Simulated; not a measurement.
## Preparing Ba2Sb2O7 (Imma) as a host crystal

Aim: the runs on the perfect crystal Ba2Sb2O7 (Imma) that a defect calculation needs first.

Method: plane-wave PAW DFT, LDA; relaxation of the host's cell and atoms; PAW set soft_1, in the first sound run; inputs show where later runs differ.

### Step 1. The structure

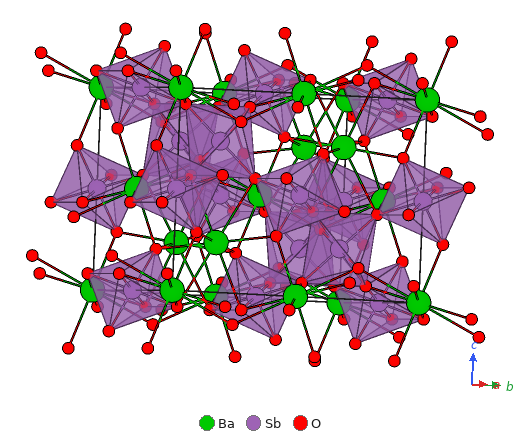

The starting structure, seen slightly off an axis (barium green, antimony purple, oxygen red). This picture shows the conventional cell, with its axes. Some periodic images of atoms are drawn too.

### Step 2. Host cell relaxation

Lattice and positions are set free, within the symmetry that the program keeps.

Contents of cell/input.yaml:

```yaml
crystal:
  lattice:
    - [-3.895976, 5.377596, 4.042494]
    - [3.895976, -5.377596, 4.042494]
    - [3.895976, 5.377596, -4.042494]
  atoms:
    - { symbol: Ba, position: [0.0, 0.0, 0.0] }
    - { symbol: Ba, position: [0.5, 0.0, 0.5] }
    - { symbol: Ba, position: [0.5, 0.0, 0.0] }
    - { symbol: Ba, position: [0.5, 0.5, 0.5] }
    - { symbol: Sb, position: [0.0, 0.5, 0.0] }
    - { symbol: Sb, position: [0.5, 0.5, 0.0] }
    - { symbol: Sb, position: [0.0, 0.0, 0.5] }
    - { symbol: Sb, position: [0.0, 0.5, 0.5] }
    - { symbol: O, position: [0.954241, 0.375878, 0.18167] }
    - { symbol: O, position: [0.095442, 0.845442, 0.25] }
    - { symbol: O, position: [0.295626, 0.707532, 0.588094] }
    - { symbol: O, position: [0.380562, 0.292468, 0.088094] }
    - { symbol: O, position: [0.694208, 0.772571, 0.31833] }
    - { symbol: O, position: [0.305792, 0.624122, 0.078363] }
    - { symbol: O, position: [0.954241, 0.772571, 0.578363] }
    - { symbol: O, position: [0.045759, 0.227429, 0.421637] }
    - { symbol: O, position: [0.305792, 0.227429, 0.68167] }
    - { symbol: O, position: [0.694208, 0.375878, 0.921637] }
    - { symbol: O, position: [0.704374, 0.292468, 0.411906] }
    - { symbol: O, position: [0.619438, 0.707532, 0.911906] }
    - { symbol: O, position: [0.904558, 0.154558, 0.75] }
    - { symbol: O, position: [0.045759, 0.624122, 0.81833] }
basis:
  ecutwfc: 420
  xc_grid: 2
hamiltonian:
  xc: lda
  pseudopotentials: { kind: paw, paw: { folder: soft_1 }, xc_functional: pbe }
kpoints:
  mp_grid: { grid: [5, 5, 5] }
scf:
  occupations: { method: fixed }
  max_iter: 100
relax:
  f_tol: 0.005
  max_steps: 60
  cell: {}
output:
  forces: true
  stress: true
checkpoint:
  write: "../cell.run"
  compress: false
  write_wavefunctions: false
  write_every: 100000
```

Started as:

```sh
$ dft run input.yaml --threads 4 --pin off --max-ram 15073MiB --backend cpu --events-out ev --progress --plain --runs-dir out
```

Numbers of over 12 decimals in the logs are rounded to 6 here.

Log:

```text
[... repeated set-up lines and file paths are left out, and long positions are rounded to six places ...]
Engine: dft, aarch64-unknown-linux-gnu
Pseudopotentials: kind: paw
Pseudopotential: Ba, paw, valence charge 10, recommended cutoff 420 eV (normal), soft_1/Ba.paw
Pseudopotential: Sb, paw, valence charge 15, recommended cutoff 420 eV (normal), soft_1/Sb.paw
Pseudopotential: O, paw, valence charge 6, recommended cutoff 420 eV (normal), soft_1/O.paw
Functional definition: SPW92
  exchange = slater_x
  correlation = pw_c
Crystal: 22 atoms, lattice volume = 338.777 Å³
Basis set: ecut = 420 eV, 6593 PW (Γ), exchange–correlation on 108×108×108 points (8 copies of the dense FFT grid, shifted against one another)
Bands: 114, of which v1, the nominal top of the filled ones, is band 92 counted from 1 (91 counted from 0)
Symmetry: 8 space group operations
Space group: Imma (ITA 74), of the structure as read, at distance tolerance 7.0e-5 Å
k-points: 27 of 125
Non-local potential: Ba, projectors of the file, l = 0: 3, l = 1: 2, l = 2: 2, l = 3: 2
Non-local potential: Sb, projectors of the file, l = 0: 2, l = 1: 2, l = 2: 2, l = 3: 1
Non-local potential: O, projectors of the file, l = 0: 2, l = 1: 2, l = 2: 1
PAW form: soft (Blöchl's): semilocal exchange-correlation on the pseudo side does not see the compensation charge
PAW frozen core: Ba, regenerated for the run's functional, and the local potential with it (the file was generated under x = pbe(κ = 0.804, μ = 0.219515), c = pbe(β = 0.066725))
PAW frozen core: Sb, regenerated for the run's functional, and the local potential with it (the file was generated under x = pbe(κ = 0.804, μ = 0.219515), c = pbe(β = 0.066725))
PAW frozen core: O, regenerated for the run's functional, and the local potential with it (the file was generated under x = pbe(κ = 0.804, μ = 0.219515), c = pbe(β = 0.066725))
PAW one-centre angular grid: Ba, 194 points (default); XC on 64 Gauss nodes
PAW one-centre angular grid: Sb, 590 points (default); XC on 64 Gauss nodes
PAW one-centre angular grid: O, 110 points (default); XC on 64 Gauss nodes
Initial density: superposition of atomic densities (chi_scale 0.1, normalization cell, long waves kept (reshape's long-wave potential 0.15 eV rms))
Initial wavefunctions: pseudopotential atomic-orbital guess
Functional: x = slater, c = lda
SCF iter   1: F=—  HF=-56262.665100 eV  |F-HF|=—  |Δ(HF+E_count)|=         —  Δρ=7.24e-2  dr2=5.46e1  ethr=3.10e-3  ⟨swp⟩=5.8  Hψ=11952  notcnv=0  defer=523
preconditioner: auto → Resta (q_TF=auto, 2.464 Å⁻¹)  ε∞=4.7  [insulator: Δε(μ)=0.523 eV  Ē_g=12.191 eV  n_scr=68 (ndim 8)  ℏωp=23.5 eV  f_vac=0.000  ε∞_Penn≈4.7]
SCF iter   2: F=—  HF=-56250.967496 eV  |F-HF|=—  |Δ(HF+E_count)|=    1.17e1  Δρ=4.16e-2  dr2=1.23e1  ethr=3.10e-3  ⟨swp⟩=3.4  Hψ=5952  notcnv=0  defer=508
SCF iter   3: F=—  HF=-56247.767342 eV  |F-HF|=—  |Δ(HF+E_count)|=    3.20e0  Δρ=3.28e-2  dr2=4.28e0  ethr=3.10e-3  ⟨swp⟩=3.1  Hψ=5243  notcnv=0  defer=513
SCF iter   4: F=—  HF=-56246.753015 eV  |F-HF|=—  |Δ(HF+E_count)|=    1.01e0  Δρ=7.65e-3  dr2=2.20e-1  ethr=2.33e-3  ⟨swp⟩=2.9  Hψ=4647  notcnv=0  defer=531
SCF iter   5: F=—  HF=-56246.705203 eV  |F-HF|=—  |Δ(HF+E_count)|=   4.78e-2  Δρ=5.47e-3  dr2=8.95e-2  ethr=1.20e-4  ⟨swp⟩=3.0  Hψ=4490  notcnv=0  defer=539
SCF iter   6: F=—  HF=-56246.688217 eV  |F-HF|=—  |Δ(HF+E_count)|=   1.70e-2  Δρ=1.43e-3  dr2=6.59e-3  ethr=4.86e-5  ⟨swp⟩=3.0  Hψ=3987  notcnv=0  defer=540
SCF iter   7: F=—  HF=-56246.687829 eV  |F-HF|=—  |Δ(HF+E_count)|=   3.87e-4  Δρ=9.33e-4  dr2=2.51e-3  ethr=3.58e-6  ⟨swp⟩=2.1  Hψ=4575  notcnv=0  defer=540
SCF iter   8: F=—  HF=-56246.687427 eV  |F-HF|=—  |Δ(HF+E_count)|=   4.03e-4  Δρ=2.56e-4  dr2=2.36e-4  ethr=1.37e-6  ⟨swp⟩=2.1  Hψ=4355  notcnv=0  defer=540
SCF iter   9: F=—  HF=-56246.687428 eV  |F-HF|=—  |Δ(HF+E_count)|=   1.16e-6  Δρ=5.32e-5  dr2=1.37e-5  ethr=1.28e-7  ⟨swp⟩=2.0  Hψ=3567  notcnv=0  defer=506
SCF iter  10: F=—  HF=-56246.687316 eV  |F-HF|=—  |Δ(HF+E_count)|=   1.12e-4  Δρ=1.41e-5  dr2=1.17e-6  ethr=7.46e-9  ⟨swp⟩=2.1  Hψ=4679  notcnv=0  defer=483
SCF iter  11: F=—  HF=-56246.687316 eV  |F-HF|=—  |Δ(HF+E_count)|=   8.73e-8  Δρ=5.10e-6  dr2=1.29e-7  ethr=6.37e-10  ⟨swp⟩=2.0  Hψ=4729  notcnv=0  defer=483
SCF iter  12: F=-56246.687316 eV  HF=-56246.687316 eV  |F-HF|=9.29e-9  |Δ(HF+E_count)|=   8.69e-9  Δρ=2.14e-6  dr2=1.50e-8  ethr=5.43e-11  ⟨swp⟩=4.0  Hψ=9986  notcnv=0
SCF 1 converged in 12 iterations: F = -56246.687316 eV  dr2 = 1.50e-8
  greatest PAW one-centre occupation: 0.999 electrons in one spin orbital (limit 2), on the Sb atom at site 6 (counted from 0), in its partial waves of l = 2
relax step   1: F+E_penalty+E_count = -56246.68731557 eV  Δ(F+E_penalty+E_count) = +0.000e0 eV  max|allowed force component| = 1.504e-1 eV/Å  Δτ_max = 0.0000 Å  P = -8.846 GPa  Ω = 338.777 Å³  (12 SCF iters, dr2 threshold 1.00e-7 eV, accepted)
[... the SCF cycles and remarks between the steps are left out from here to the last step ...]
relax step   2: F+E_penalty+E_count = -56246.61628420 eV  Δ(F+E_penalty+E_count) = +7.103e-2 eV  max|allowed force component| = 8.331e-1 eV/Å  Δτ_max = 0.0935 Å  P = +7.730 GPa  Ω = 299.631 Å³  energy of the carried Pulay correction = +1.176e-1 eV  (8 SCF iters, dr2 threshold 2.20e-6 eV, rejected (line search))
relax step   3: F+E_penalty+E_count = -56247.37145723 eV  Δ(F+E_penalty+E_count) = -6.841e-1 eV  max|allowed force component| = 1.472e-1 eV/Å  Δτ_max = 0.0199 Å  P = -1.751 GPa  Ω = 319.551 Å³  energy of the carried Pulay correction = +5.602e-2 eV  (11 SCF iters, accepted)
relax step   4: F+E_penalty+E_count = -56247.36403722 eV  Δ(F+E_penalty+E_count) = +7.420e-3 eV  max|allowed force component| = 4.175e-1 eV/Å  Δτ_max = 0.0419 Å  P = +1.154 GPa  Ω = 314.927 Å³  energy of the carried Pulay correction = +6.999e-2 eV  (6 SCF iters, dr2 threshold 2.20e-6 eV, rejected (line search))
relax step   5: F+E_penalty+E_count = -56247.41000450 eV  Δ(F+E_penalty+E_count) = -3.855e-2 eV  max|allowed force component| = 9.913e-3 eV/Å  Δτ_max = 0.0148 Å  P = -0.003 GPa  Ω = 316.173 Å³  energy of the carried Pulay correction = +6.620e-2 eV  (10 SCF iters, accepted)
relax step   6: F+E_penalty+E_count = -56247.41006231 eV  Δ(F+E_penalty+E_count) = -5.781e-5 eV  max|allowed force component| = 5.394e-3 eV/Å  Δτ_max = 0.0013 Å  P = +0.002 GPa  Ω = 316.166 Å³  energy of the carried Pulay correction = +6.622e-2 eV  (6 SCF iters, dr2 threshold 6.14e-9 eV, accepted)
relax step   7: F+E_penalty+E_count = -56247.41006995 eV  Δ(F+E_penalty+E_count) = -7.640e-6 eV  max|allowed force component| = 5.223e-4 eV/Å  Δτ_max = 0.0004 Å  P = +0.000 GPa  Ω = 316.167 Å³  energy of the carried Pulay correction = +6.622e-2 eV  (6 SCF iters, dr2 threshold 1.82e-9 eV, accepted)
relax step   8: F+E_penalty+E_count = -56247.36274319 eV  Δ(F+E_penalty+E_count) = +4.733e-2 eV  max|allowed force component| = 1.413e-3 eV/Å  Δτ_max = 0.0000 Å  P = -0.243 GPa  Ω = 316.167 Å³  stress off target by 2.43e-1 GPa  SCF on the basis re-selected at this cell (its energy is not comparable with the rows above)  (7 SCF iters)
relax step   9: F+E_penalty+E_count = -56247.36480970 eV  Δ(F+E_penalty+E_count) = -2.067e-3 eV  max|allowed force component| = 1.557e-3 eV/Å  Δτ_max = 0.0008 Å  P = +0.013 GPa  Ω = 315.614 Å³  energy of the carried Pulay correction = +1.671e-3 eV  (6 SCF iters, dr2 threshold 1.48e-7 eV, accepted)
iter 1 solved again at ethr=5.87e-9 eV; its pass at ethr=3.10e-3 eV (dr2=1.08e-5 eV) is discarded
SCF iter   1: F=—  HF=-56247.363093 eV  |F-HF|=—  |Δ(HF+E_count)|=         —  Δρ=1.38e-5  dr2=9.71e-8  ethr=5.87e-9  ⟨swp⟩=4.3  Hψ=21853  notcnv=0  defer=540
SCF iter   2: F=—  HF=-56247.363094 eV  |F-HF|=—  |Δ(HF+E_count)|=   1.39e-6  Δρ=6.50e-6  dr2=2.65e-8  ethr=5.28e-11  ⟨swp⟩=2.0  Hψ=4836  notcnv=0  defer=540
SCF iter   3: F=—  HF=-56247.363094 eV  |F-HF|=—  |Δ(HF+E_count)|=   3.65e-9  Δρ=2.78e-6  dr2=5.39e-9  ethr=1.44e-11  ⟨swp⟩=2.0  Hψ=4145  notcnv=0  defer=540
SCF iter   4: F=—  HF=-56247.363094 eV  |F-HF|=—  |Δ(HF+E_count)|=  9.75e-10  Δρ=6.97e-7  dr2=1.24e-9  ethr=2.93e-12  ⟨swp⟩=2.0  Hψ=4364  notcnv=0  defer=540
SCF iter   5: F=-56247.363094 eV  HF=-56247.363094 eV  |F-HF|=1.46e-11  |Δ(HF+E_count)|=  2.18e-10  Δρ=1.31e-7  dr2=8.29e-11  ethr=1.00e-12  ⟨swp⟩=3.5  Hψ=11240  notcnv=0
SCF 10 converged in 5 iterations: F = -56247.363094 eV  dr2 = 8.29e-11
relax step  10: F+E_penalty+E_count = -56247.36309417 eV  Δ(F+E_penalty+E_count) = +1.716e-3 eV  max|allowed force component| = 1.531e-3 eV/Å  Δτ_max = 0.0000 Å  P = +0.009 GPa  Ω = 315.614 Å³  stress off target by 1.27e-2 GPa  SCF on the basis re-selected at this cell (its energy is not comparable with the rows above)  (5 SCF iters)
basis re-selected at this cell: Δ(F+E_penalty+E_count) = +1.716e-3 eV, ΔP = -0.005 GPa vs the last step (what re-selecting the basis moved, of the pressure what is left beyond the Pulay correction that the steps carried, after the strain that the cell walked [...]
SCF converged after 5 iterations
Free energy (F): -56247.363094 eV
Harris-Foulkes:  -56247.363094 eV  (|F-HF|=1.46e-11)
Internal energy: -56247.363094 eV  (E = F + TS)
E sigma→0 (E₀):  -56247.363094 eV
Fermi energy:    9.039292 eV
--- Per-component energies (eV) ---
  E_band       = -606.100511
  E_kinetic    = 3671.683345
  E_local      = -13141.132784  (includes V_loc(G=0)·N_el)
  E_nonlocal   = 2744.536846
  E_hartree    = 5273.042193
  E_xc         = -2169.864185
  E_vxc        = -2153.927756  (∫ρ·V_xc dr)
  E_paw        = -39840.788752  (= ΣΔE_a)
  E_vpaw       = -2273.355846  (= ΣTr[D̂ρ^β])
  E_aug_tail   = 0.011561  (compensation charges beyond the density's cutoff)
  E_ewald      = -12789.573543
  E_core_change = 4.722223  (= ΣΔE_core)
  E_smearing   = -0.000000  (= −TS)
  E_closure    = -0.000000  (closes the sum)
  Σ components = -56247.363094   (vs F -56247.363094, Δ=0.00e0)
--- Forces (eV/Å), atoms counted from 1 ---
  atom   1  Ba     0.00000000     0.00000000     0.00000000
  atom   2  Ba     0.00000000    -0.00000000     0.00000000
  atom   3  Ba     0.00000000     0.00000000    -0.00000000
  atom   4  Ba     0.00000000     0.00000000     0.00000000
  atom   5  Sb     0.00000000    -0.00000000     0.00000000
  atom   6  Sb    -0.00000000     0.00000000    -0.00000000
  atom   7  Sb    -0.00000000     0.00000000     0.00000000
  atom   8  Sb    -0.00000000     0.00000000     0.00000000
  atom   9  O      0.00035635    -0.00020601     0.00075698
  atom  10  O     -0.00000000     0.00000000    -0.00085527
  atom  11  O     -0.00000000    -0.00117330    -0.00153127
  atom  12  O     -0.00000000    -0.00117330     0.00153127
  atom  13  O     -0.00035635     0.00020601     0.00075698
  atom  14  O     -0.00035635    -0.00020601    -0.00075698
  atom  15  O     -0.00035635    -0.00020601     0.00075698
  atom  16  O      0.00035635     0.00020601    -0.00075698
  atom  17  O      0.00035635    -0.00020601    -0.00075698
  atom  18  O      0.00035635     0.00020601     0.00075698
  atom  19  O      0.00000000     0.00117330     0.00153127
  atom  20  O      0.00000000     0.00117330    -0.00153127
  atom  21  O      0.00000000    -0.00000000     0.00085527
  atom  22  O     -0.00035635     0.00020601    -0.00075698
  max |Σ_I F_I| component: 1.73e-18 eV/Å
--- Stress (GPa, compression-positive) ---
        0.012651       0.000000       0.000000
        0.000000       0.007080      -0.000000
        0.000000      -0.000000       0.005969
  P = ⅓ Tr σ = 0.0086 GPa (0.086 kbar)
--- Relaxed structure (8 steps of the walk, 6 accepted, 2 SCFs on fresh bases) ---
  F+E_penalty+E_count = -56247.36309417 eV   max|allowed force component| = 1.531e-3 eV/Å   (the final SCF, on the basis selected at the relaxed cell)
  cell:  # Å, volume = 315.6137 Å³
    - [-3.807997, 5.250184, 3.946615]
    - [3.807997, -5.250184, 3.946615]
    - [3.807997, 5.250184, -3.946615]
  atoms:
    - { symbol: Ba, position: [0, 0, 0] }
    - { symbol: Ba, position: [0.500000, 0, 0.500000] }
    - { symbol: Ba, position: [0.500000, 2.7755575615628914e-17, 2.7755575615628914e-17] }
    - { symbol: Ba, position: [0.500000, 0.500000, 0.500000] }
    - { symbol: Sb, position: [0.0, 0.500000, -2.7755575615628914e-17] }
    - { symbol: Sb, position: [0.500000, 0.500000, 0] }
    - { symbol: Sb, position: [0.0, -2.7755575615628914e-17, 0.500000] }
    - { symbol: Sb, position: [0, 0.500000, 0.500000] }
    - { symbol: O, position: [0.953974, 0.375017, 0.181720] }
    - { symbol: O, position: [0.096936, 0.846936, 0.250000] }
    - { symbol: O, position: [0.298366, 0.709442, 0.588924] }
    - { symbol: O, position: [0.379482, 0.290558, 0.088924] }
    - { symbol: O, position: [0.693297, 0.772253, 0.318280] }
    - { symbol: O, position: [0.306703, 0.624983, 0.078956] }
    - { symbol: O, position: [0.953974, 0.772253, 0.578956] }
    - { symbol: O, position: [0.046026, 0.227747, 0.421044] }
    - { symbol: O, position: [0.306703, 0.227747, 0.681720] }
    - { symbol: O, position: [0.693297, 0.375017, 0.921044] }
    - { symbol: O, position: [0.701634, 0.290558, 0.411076] }
    - { symbol: O, position: [0.620518, 0.709442, 0.911076] }
    - { symbol: O, position: [0.903064, 0.153064, 0.750000] }
    - { symbol: O, position: [0.046026, 0.624983, 0.818280] }
```

Elapsed: 2.4 min, on 4 threads of Arm Neoverse V2, shared host; peak memory 1.5 GiB.

Relaxation path:

```
step  energy less that of the first step (eV)  largest force component (eV/Å)  pressure (GPa)  volume (Å³)
   1                                   0.0000                          0.1504           -8.85       338.78
   2                                   0.0710                          0.8331            7.73       299.63
   3                                  -0.6841                          0.1472           -1.75       319.55
   4                                  -0.6767                          0.4175            1.15       314.93
   5                                  -0.7227                          0.0099            0.00       316.17
   6                                  -0.7227                          0.0054            0.00       316.17
   7                                  -0.7228                          0.0005            0.00       316.17
   8                                  -0.6754                          0.0014           -0.24       316.17
   9                                  -0.6775                          0.0016            0.01       315.61
 10*                                  -0.6758                          0.0015            0.01       315.61
```

Relaxation steps marked * repeat the geometry before them on a plane-wave basis chosen anew for their cell, so energy and pressure can jump there. The log counts 2 steps on a newly chosen plane-wave basis, not all of them marked here; energy and pressure can jump at such steps. Relaxation steps 2, 4 were tried and not accepted.

Forces are held to the 8 operations that the run works with; a distortion that breaks them can't arise in this run.

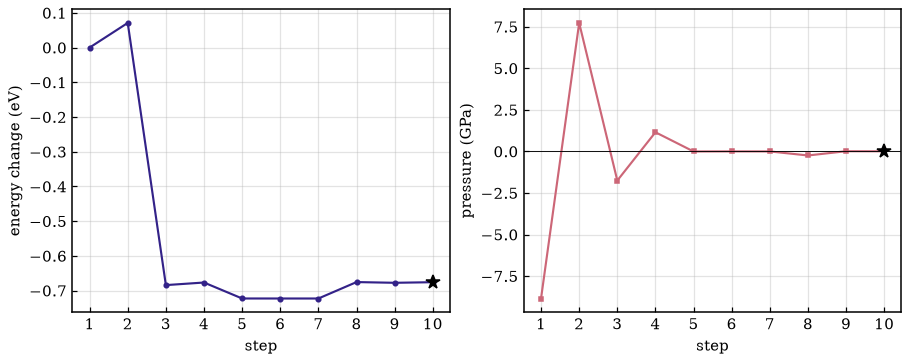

Energy and pressure along the relaxation. Stars mark steps on a basis chosen anew.

```
conventional cell, symmetrised  before   after  change
                         a (Å)   7.792   7.616  -2.3 %
                         b (Å)  10.755  10.500  -2.4 %
                         c (Å)   8.085   7.893  -2.4 %
              volume (Å³/atom)   15.40   14.35  -6.8 %
```

The atoms that moved most (Å, as changes of fractional coordinates times the final cell):

```
atom      dx      dy      dz  length
 O19   0.000  -0.009  -0.015   0.017
 O12   0.000   0.009  -0.015   0.017
 O11   0.000   0.009   0.015   0.017
 O20   0.000  -0.009   0.015   0.017
 O10   0.000   0.000   0.012   0.012
 O21   0.000   0.000  -0.012   0.012
 O13   0.002  -0.003  -0.005   0.006
 O16  -0.002  -0.003   0.005   0.006
```

Numbers from this step:

| Quantity | Value |
| --- | --- |
| pressure | 0.008567 GPa |

The relaxation ends with a largest force component of 0.0015 eV/Å and a pressure of 0.01 GPa.

[end of part 1 of 3]

[Logs are printed without paths, hosts, clocks, repeated set-up lines and the standing remarks that a program may print on its own settings, such as how far it seeks lower states.]

[Hosts, paths, dates, database ids (printed as entryN), source tags and the programs' standing remarks are cut or masked in the printed files.]

[Runs of the host that timed out are not shown.]

[For some hosts the program warned that the k-mesh of the response run may be too coarse for force constants and the static dielectric constant; such warnings are not always shown.]
